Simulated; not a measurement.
# The self-interstitial O_i (8-fold void) in SiO2 (P3_221) at charge +1, part 2 of 2

Aim: the structure, spin and electronic states of O_i (8-fold void) in SiO2 (P3_221) with charge +1. The model is a cell of 72 host atoms with 1 O put in.

Plane-wave PAW DFT, PBEsol and r2SCAN; relaxation and single points of a defect supercell at fixed charge in a uniform background.

So far: The structure; Geometry, PBEsol.

## (2) Geometry, PBEsol (continued)

Level of this step: plane-wave PAW DFT, PBEsol; relaxation of all atoms of a defect supercell at fixed charge in a uniform background.

Relaxation path (22 of 23):

```csv
step,energy less that of the first step (eV),largest force component (eV/Å)
1,0.0000,3.5190
2,-1.7986,2.2875
3,-3.1866,0.4100
4,-3.2577,0.3178
5,-3.2967,0.4419
6,-3.3224,0.1471
7,-3.3387,0.1486
8,-3.3624,0.8084
9,-3.5225,1.4619
10,-3.9887,1.3652
11,-4.3654,1.0953
13,-4.7492,0.5960
14,-4.8572,0.6503
15,-4.9489,0.1933
16,-4.9305,0.8885
17,-4.9871,0.1360
18,-4.9995,0.0685
19,-5.0017,0.0631
20,-5.0032,0.0726
21,-5.0038,0.0525
22,-5.0043,0.0146
23,-5.0043,0.0146
```

Relaxation step 16 was tried and not accepted.

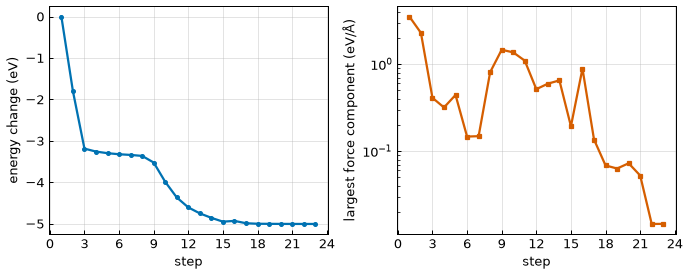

Energy and largest force along the relaxation.

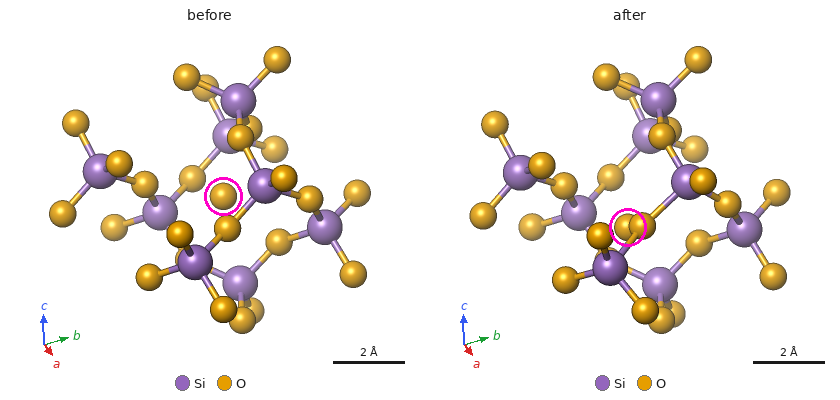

Before and after: the atoms that start within 5 Å of the centre. O73, which moves most, is ringed if it is among them.

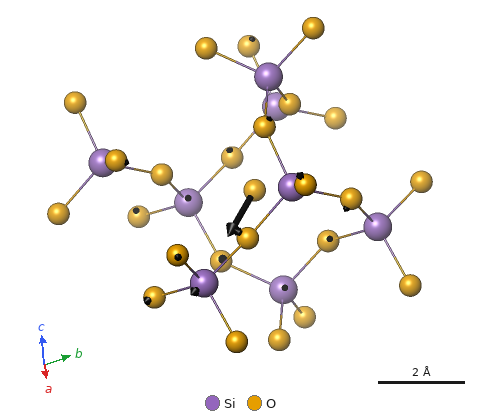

Displacements in the relaxation from the typed sites near the centre, scaled, the mean shift taken out; the longest in the cell stands for 1.29 Å.

The atoms that moved most (Å, from the sites as typed, ahead of the random displacement, the mean shift of all atoms taken out):

```csv
atom,dx,dy,dz,length
O73,0.966,-0.647,-0.549,1.286
Si3,0.180,-0.167,-0.054,0.251
O7,0.011,-0.143,0.126,0.191
O45,-0.175,0.037,-0.044,0.184
Si11,0.002,0.109,0.142,0.179
O22,0.130,-0.113,0.013,0.172
O34,0.024,0.086,-0.096,0.131
O5,0.031,-0.066,-0.104,0.127
```

The largest force component ends at 0.0146 eV/Å, within the tolerance of 0.02 eV/Å. The energy fell by 5.00 eV, counted from the randomly displaced start.

Neighbours of O73 at the end:

```
atom  distance (Å)
  O7         1.360
 O59         2.478
 O45         2.519
Si11         2.523
 Si3         2.636
 O22         2.713
  O4         2.836
 Si1         2.839
 O15         2.874
```

Among the atoms that came to bonding distance: O7–O73 1.36 Å (from 2.28).

## (3) Single point

The relaxed structure is kept and the sampling changed to a 2×2×2 shifted mesh. This run also reports how far each state near the gap is spread, and the spin density at the nuclei.

The sampling is now a 2×2×2 shifted mesh.

Input file qp1_M1.point/input.yaml:

```yaml
crystal:
  checkpoint: "../qp1_M1.relax.run"
  host: checkpoint
total_charge: 1
basis:
  ecutwfc: 420
  xc_grid: 2
hamiltonian:
  xc: pbesol
kpoints:
  mp_grid: { grid: [2, 2, 2], shift: [0.5, 0.5, 0.5] }
magnetization:
  spin_polarized: true
  initial_magnetization: 1
  spin_locking: { lock_magnetization: hard }
scf:
  occupations: { method: fermi_dirac, width: 0.01 }
  max_iter: 80
output:
  forces: true
  eigenvalues: true
  charged_corrections:
    epsilon: [2.49, 2.49, 2.52]
    static_epsilon: [4.62, 4.62, 4.85]
    defect_position: [1.0, 0.173757, 0.416667]
  eigenstates: { localisation: true }
  populations: true
  efg: {}
checkpoint:
  read: "../qp1_M1.relax.run"
  write: "../qp1_M1.point.run"
  compress: false
  write_wavefunctions: false
  write_every: 100000
```

Run with:

```sh
$ dft run input.yaml --threads 8 --pin off --max-ram 22609MiB --backend cpu --events-out ev --progress --plain --runs-dir out
```

Numbers of over 12 decimals in the logs are rounded to 6 here.

The log of the run:

```text
[...]
crystal.checkpoint: the structure is that of <dir>, a `relax` run, at its step 23: its result, under pbesol at a charge of 1 e; 73 atoms read, 0 with a starting moment; crystal.structure_sha256 for this input is
[...]
Crystal: 73 atoms, lattice volume = 922.944 Å³
Basis set: ecut = 420 eV, 18049 PW (Γ), exchange–correlation on 144×144×150 points (8 copies of the dense FFT grid, shifted against one another)
Bands: 268, of which v1, the nominal top of the filled ones, is band 195 counted from 1 (194 counted from 0)
Symmetry: 1 space group operations
[...]
k-points: 4 of 8 (time reversal used)
[...]
Starting moments: Σ|m| = 1 μB on 73 of 73 sites; this step starts from the density that it was given
[...]
SCF iter   5: F=-42477.714084 eV  HF=-42477.714084 eV  |F-HF|=2.31e-8  |Δ(HF+E_count)|=   4.01e-8  Δρ=1.31e-6 (↑1.01e-6 ↓1.31e-6)  dr2=3.87e-8  dr2_m=1.07e-9  M=1.000 μB ∫|m|=1.068 μB  ethr=2.04e-11  ⟨swp⟩=3.5  Hψ=5292  notcnv=0
SCF 1 converged in 5 iterations: F = -42477.714084 eV  dr2 = 3.87e-8
[...]
SCF converged after 5 iterations
Magnetization: 1.0000 μB (195.0000 up, 194.0000 down)
Absolute magnetization: 1.0704 μB (∫|ρ↑−ρ↓|, with the PAW one-centre terms)
[...]
Per-site moments (μB) at R_I (Å): [(-0.000206308, 0.667536), (4.536524738259908e-5, 0.667663), (-0.000572972, 0.652817), [... 70 left out ...]
Free energy (F): -42477.714084 eV
[...]
Internal energy: -42477.714084 eV  (E = F + TS)
E sigma→0 (E₀):  -42477.714084 eV
Fermi energy:    3.013563 (↑ 5.237129, ↓ 3.013559) eV
[...]
--- Forces (eV/Å), atoms counted from 1 ---
  atom   1  Si    -0.00272437     0.00236901     0.00497034
  atom   2  Si    -0.00336325    -0.00591654     0.00274742
  [... 1 atom left out ...]
  atom   4  O     -0.00643440     0.00610556    -0.00070822
  atom   5  O     -0.00040122    -0.00214817    -0.00118751
  [... 1 atom left out ...]
  atom   7  O     -0.00179163     0.00656743     0.00196892
  [... 3 atoms left out ...]
  atom  11  Si    -0.00539192     0.00061016     0.00818503
  [... 3 atoms left out ...]
  atom  15  O      0.00340084    -0.00434462    -0.00592157
  [... 23 atoms left out ...]
  atom  39  Si    -0.00718294     0.00133602    -0.01714063
  [... 5 atoms left out ...]
  atom  45  O      0.00736994     0.00063784     0.00449155
  [... 7 atoms left out ...]
  atom  53  O      0.00213321    -0.00241104     0.00151371
  [... 5 atoms left out ...]
  atom  59  O      0.00469148    -0.00528489     0.00800660
  [... 13 atoms left out ...]
  atom  73  O     -0.00027980    -0.00523586    -0.00187799
  max |Σ_I F_I| component: 3.21e-4 eV/Å
--- PAW observables at the nuclei: V_zz in 10²¹ V/m², potentials from the cell's mean, atoms counted from 1 ---
  [... 6 lines on atoms farther from the defect left out ...]
  atom   4  O  V_zz =    +9.217387   η = 0.1923   by run symmetry: allowed
            electrostatic potential = -618.776516 V   contact ρ = 2140.207720 e/Å³   contact ρ_s (e/Å³): all electrons +0.005322, valence +0.027386
  atom   5  O  V_zz =    +9.800634   η = 0.1680   by run symmetry: allowed
[...]
atom   7  O  V_zz =   +16.953188   η = 0.5363   by run symmetry: allowed
[...]
atom  11  Si V_zz =    +7.231449   η = 0.1470   by run symmetry: allowed
[...]
atom  15  O  V_zz =    +9.252420   η = 0.1931   by run symmetry: allowed
[...]
atom  39  Si V_zz =    -0.989188   η = 0.9547   by run symmetry: allowed
[...]
atom  45  O  V_zz =    +9.377690   η = 0.1126   by run symmetry: allowed
[...]
atom  53  O  V_zz =    +9.194321   η = 0.2297   by run symmetry: allowed
[...]
atom  59  O  V_zz =    +8.908781   η = 0.3238   by run symmetry: allowed
[...]
atom  73  O  V_zz =   -32.357350   η = 0.7550   by run symmetry: allowed
[...]
F Makov-Payne    = n/a  (the rows are of the electrons' constant alone; dft place-levels tells what screens the charge)
[...]
--- Band table (eV; the first three rows and the last of 8) ---
[...]
[... further k-points left out ...]
--- Löwdin populations: 73 sites ---
  site symbol       q [e]    m [muB]
     0     Si      2.2387    -0.0026
     1     Si      2.2278    -0.0000
  [... 1 atom left out ...]
     3      O      6.7593     0.0137
     4      O      6.7553     0.0015
  [... 1 atom left out ...]
     6      O      6.2221     0.1837
  [... 3 atoms left out ...]
    10     Si      2.2272    -0.0021
  [... 3 atoms left out ...]
    14      O      6.7533     0.0005
  [... 23 atoms left out ...]
    38     Si      2.2319    -0.0018
  [... 5 atoms left out ...]
    44      O      6.7569     0.0157
  [... 7 atoms left out ...]
    52      O      6.7671    -0.0000
  [... 5 atoms left out ...]
    58      O      6.7418     0.0617
  [... 13 atoms left out ...]
    72      O      6.0919     0.6989
  spilling = 0.013478 (of n_electrons = 389.000000)
```

Wall time 1.7 min (8 threads of Arm Neoverse V2, shared host); peak memory 8.1 GiB; 12 min of CPU time.

Under PBEsol at a 2×2×2 shifted mesh the largest force component on this structure is 0.02 eV/Å.

States next to the filling edge at the first k-point, on the run's own zero (eigenstates.tsv). The participation number counts the atoms that a state is spread over, of 73; bands count from 0.

```
spin  band  energy (eV)  occupation  participation  largest share on  share
down   188        2.297        1.00           30.7               O44   0.07
down   189        2.305        1.00           31.9               O71   0.06
down   190        2.339        1.00           28.0               O26   0.07
down   191        2.360        1.00           37.1               O31   0.05
down   192        2.390        1.00           30.5               O70   0.07
down   193        2.481        1.00            4.8               O73   0.44
down   194        3.551        0.00            2.2               O73   0.63
down   195        8.455        0.00            5.7               O73   0.32
down   196        8.890        0.00           34.8               O73   0.09
down   197        9.407        0.00           34.9              Si11   0.07
down   198        9.635        0.00           57.2               O52   0.03
  up   189        2.259        1.00           35.4               O60   0.05
  up   190        2.307        1.00           32.8               O32   0.06
  up   191        2.324        1.00           35.6               O44   0.05
  up   192        2.348        1.00           32.7               O31   0.06
  up   193        2.386        1.00           35.8               O43   0.05
  up   194        2.404        1.00           30.9               O68   0.07
  up   195        8.080        0.00            3.7               O73   0.41
  up   196        8.833        0.00           45.6                O7   0.06
  up   197        9.380        0.00           35.9              Si11   0.07
  up   198        9.615        0.00           57.0               O52   0.03
  up   199        9.771        0.00           53.7                O8   0.04
```

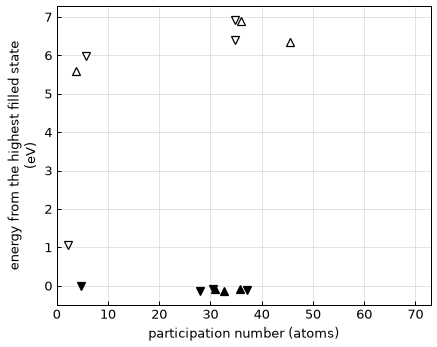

States next to the filling edge at the first k-point: energy against spread. Filled marks are occupied, open marks empty; triangles up and down are the spins.

Under PBEsol at the first k-point of a 2×2×2 shifted mesh, the highest filled state is spin down, spread over 5 of 73 atoms, and the lowest empty one, 1.07 eV above it, is spin down, spread over 2 of 73 atoms.

Valence electrons by atom (Löwdin), nearest atoms first, with the excess over far atoms of the same element, which can also hold differences between inequivalent host sites (the log counts sites from 0):

| atom | distance from the centre (Å) | electrons | excess |
| --- | --- | --- | --- |
| O73 | 1.28 | 6.092 | -0.676 |
| O53 | 2.25 | 6.767 | -0.001 |
| O59 | 2.29 | 6.742 | -0.026 |
| O7 | 2.31 | 6.222 | -0.546 |
| O4 | 2.31 | 6.759 | -0.009 |
| O15 | 2.47 | 6.753 | -0.015 |
| O45 | 2.48 | 6.757 | -0.011 |
| Si39 | 2.55 | 2.232 | 0.005 |

The largest moments in the atoms' spheres: O73 0.44, O7 0.13, O59 0.05, O45 0.01, O4 0.01, O6 0.01 μB.

Isotropic hyperfine couplings from the contact spin densities (Fermi contact term with core polarisation, no dipolar part), the largest:

```
atom  isotope  distance from the centre (Å)  contact spin density (e/Å³)  A (MHz)
 O59      17O                          2.29                        0.189    -17.0
 O73      17O                          1.28                        0.176    -15.8
  O7      17O                          2.31                        0.103     -9.2
 Si3     29Si                          3.87                      -0.0487      6.4
Si11     29Si                          2.57                      -0.0298      3.9
Si39     29Si                          2.55                      -0.0217      2.9
Si65     29Si                          3.60                      -0.0165      2.2
  O6      17O                          3.52                       0.0239     -2.1
 Si1     29Si                          2.82                     -0.00842      1.1
 O45      17O                          2.48                      0.00970     -0.9
```

## (4) Levels and charges at this geometry, r2SCAN

r2SCAN on the same structure is run to see how far the result rests on the functional, though not on the errors that semilocal functionals share; the sampling changes too, to one point at (¼, ¼, ¼), so differences hold both changes. This run also reports how far each state near the gap is spread, and the spin density at the nuclei.

The sampling is now one point at (¼, ¼, ¼).

qp1_M1.r2scan/input.yaml, as its differences from qp1_M1.point/input.yaml of step 3:

```diff
@@ -5,8 +5,8 @@
 basis:
-  ecutwfc: 420
+  ecutwfc: 500
   xc_grid: 2
 hamiltonian:
-  xc: pbesol
+  xc: r2scan
 kpoints:
-  mp_grid: { grid: [2, 2, 2], shift: [0.5, 0.5, 0.5] }
+  mp_grid: { grid: [1, 1, 1], shift: [0.25, 0.25, 0.25] }
 magnetization:
@@ -29,4 +29,3 @@
 checkpoint:
-  read: "../qp1_M1.relax.run"
-  write: "../qp1_M1.point.run"
+  write: "../qp1_M1.r2scan.run"
   compress: false
```

The log of the run:

```text
[...]
Warning: This run holds its total moment fixed (magnetization.spin_locking.lock_magnetization: hard) and mixes its density by anderson or broyden (scf.mixing.algorithm, typed or taken by auto). [...]
[...]
Crystal: 73 atoms, lattice volume = 922.944 Å³
Basis set: ecut = 500 eV, 23415 PW (Γ), exchange–correlation on 150×150×160 points (8 copies of the dense FFT grid, shifted against one another)
Bands: 268, of which v1, the nominal top of the filled ones, is band 195 counted from 1 (194 counted from 0)
Symmetry: 1 space group operations
[...]
k-points: 1
[...]
Starting moments: Σ|m| = 1 μB on 1 of 73 sites
[...]
atom  59  O  V_zz =    +9.214746   η = 0.2397   by run symmetry: allowed
[...]
atom  73  O  V_zz =   -34.739180   η = 0.6388   by run symmetry: allowed
[...]
--- Band table (eV) ---
[...]
--- Löwdin populations: 73 sites ---
  site symbol       q [e]    m [muB]
     0     Si      2.1464    -0.0035
     1     Si      2.1352    -0.0001
  [... 1 atom left out ...]
     3      O      6.8098     0.0112
     4      O      6.8040     0.0002
  [... 1 atom left out ...]
     6      O      6.2669     0.1654
  [... 3 atoms left out ...]
    10     Si      2.1329    -0.0027
  [... 3 atoms left out ...]
    14      O      6.8023    -0.0001
  [... 23 atoms left out ...]
    38     Si      2.1405    -0.0017
  [... 5 atoms left out ...]
    44      O      6.8097     0.0093
  [... 7 atoms left out ...]
    52      O      6.8158    -0.0001
  [... 5 atoms left out ...]
    58      O      6.8004     0.0446
  [... 13 atoms left out ...]
    72      O      6.0491     0.7633
  spilling = 0.013261 (of n_electrons = 389.000000)
[key lines of the parts left out:]
SCF converged after 14 iterations
Magnetization: 1.0000 μB (195.0000 up, 194.0000 down)
Free energy (F): -43288.638581 eV
Fermi energy:    2.973867 (↑ 5.158512, ↓ 2.971732) eV
```

The job ended after 53 s (8 threads; peak memory 3.7 GiB; 6.7 min of CPU time).

Under r2SCAN at one point at (¼, ¼, ¼) the largest force component on this structure is 0.18 eV/Å, so it isn't at rest in these settings.

Under r2SCAN at one point at (¼, ¼, ¼), the highest filled state is spin down, spread over 31 of 73 atoms, and the lowest empty one, 1.85 eV above it, is spin down, spread over 2 of 73 atoms.

The largest moments in the atoms' spheres: O73 0.49, O7 0.12, O59 0.04, O4 0.01, O45 0.01, O6 0.01 μB.

Isotropic hyperfine couplings from the contact spin densities (Fermi contact term with core polarisation, no dipolar part), the largest:

| atom | isotope | distance from the centre (Å) | contact spin density (e/Å³) | A (MHz) |
| --- | --- | --- | --- | --- |
| O73 | 17O | 1.28 | 0.793 | -71.2 |
| O7 | 17O | 2.31 | 0.299 | -26.9 |
| O59 | 17O | 2.29 | 0.209 | -18.7 |
| Si3 | 29Si | 3.87 | -0.0552 | 7.3 |
| Si11 | 29Si | 2.57 | -0.0345 | 4.5 |

## (5) Summary of results

* charge: +1
* total moment: 1.00 μB, locked in the input
* energy gained in the first finished relaxation of this state as set up: 5.00 eV, from the start as set up
* largest displacement from the places given at the start (PBEsol): 1.29 Å
* neighbours of O73 (PBEsol): O 1.36, O 2.48, O 2.52, Si 2.52, Si 2.64, O 2.71 Å
* highest filled state at the first k-point (PBEsol, 2×2×2 shifted mesh): spin down, spread over 5 of 73 atoms
* lowest empty state at the first k-point (PBEsol, 2×2×2 shifted mesh): 1.07 eV above it, spin down, spread over 2 of 73 atoms
* largest moment in an atom's sphere (PBEsol, 2×2×2 shifted mesh): 0.44 μB on O73
* largest contact hyperfine coupling (PBEsol, 2×2×2 shifted mesh): -17.0 MHz (17O, O59)
* highest filled state at the first k-point (r2SCAN, one point at (¼, ¼, ¼)): spin down, spread over 31 of 73 atoms
* lowest empty state at the first k-point (r2SCAN, one point at (¼, ¼, ¼)): 1.85 eV above it, spin down, spread over 2 of 73 atoms
* largest moment in an atom's sphere (r2SCAN, one point at (¼, ¼, ¼)): 0.49 μB on O73

**Reading.** At charge +1 the cell relaxes by 5.00 eV from its start (a figure that depends in part on that start) in its first finished relaxation; after the last one (PBEsol) atoms stand up to 1.29 Å from the places given at the start; at the first k-point (PBEsol, 2×2×2 shifted mesh) the highest filled state is spread over 5 of 73 atoms and the lowest empty one lies 1.07 eV above it. The energy fell by 5.004 eV from the randomly displaced start; against the sites as typed, O73 ends farthest off, by 1.29 Å, once the mean shift is taken out. O73 ends 1.28 Å from where it was put, so the defect's name tells the start alone. Limits (PBEsol results): PBEsol makes the gap too small and tends to spread out bound carriers.

[Logs are printed without paths, hosts, clocks, repeated set-up lines and the standing remarks that a program may print on its own settings, such as how far it seeks lower states.]

[Hosts, paths, dates, database ids (printed as entryN), source tags and the programs' standing remarks are cut or masked in the printed files.]

[A defect's name tells the site on which it was built; relaxed atoms can leave that site.]

[For some hosts the program warned that the k-mesh of the response run may be too coarse for force constants and the static dielectric constant; such warnings are not shown here.]
